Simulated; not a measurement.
# Neighbours in ZrB₂, shell by shell

ZrB₂, hexagonal, space group P6/mmm (No. 191), a = 3.155 Å and c = 3.506 Å. This is the relaxed structure, by PBEsol.

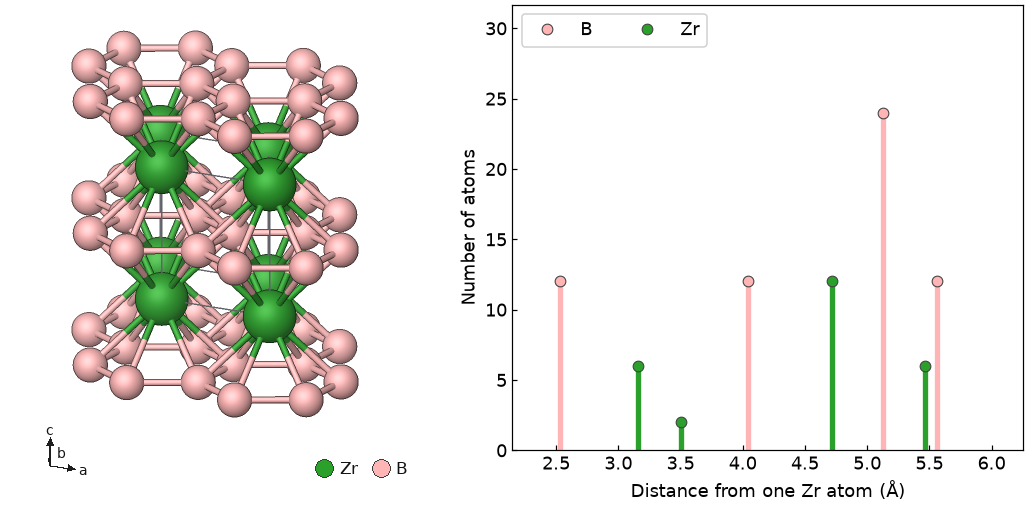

Counting outward from one Zr, the atoms come in shells: 12 B at 2.53 Å, 6 Zr at 3.16 Å, 2 Zr at 3.51 Å and 12 B at 4.04 Å. A pair distribution function has its peaks at these distances, each broadened by the atoms' motion. The nearest other Zr atoms lie 3.16 Å away, 1.25 times as far as the first shell.

| distance (Å) | element | atoms |
| --- | --- | --- |
| 2.528 | B | 12 |
| 3.155 | Zr | 6 |
| 3.506 | Zr | 2 |
| 4.043 | B | 12 |
| 4.716 | Zr | 12 |
| 5.129 | B | 24 |
| 5.465 | Zr | 6 |
| 5.565 | B | 12 |

Run time: 3 s on 8 threads of Arm Neoverse V2, shared host (cell relaxation, PBEsol, ZrB2, 3 atoms, k-mesh 18×18×14, cutoff 420 eV).
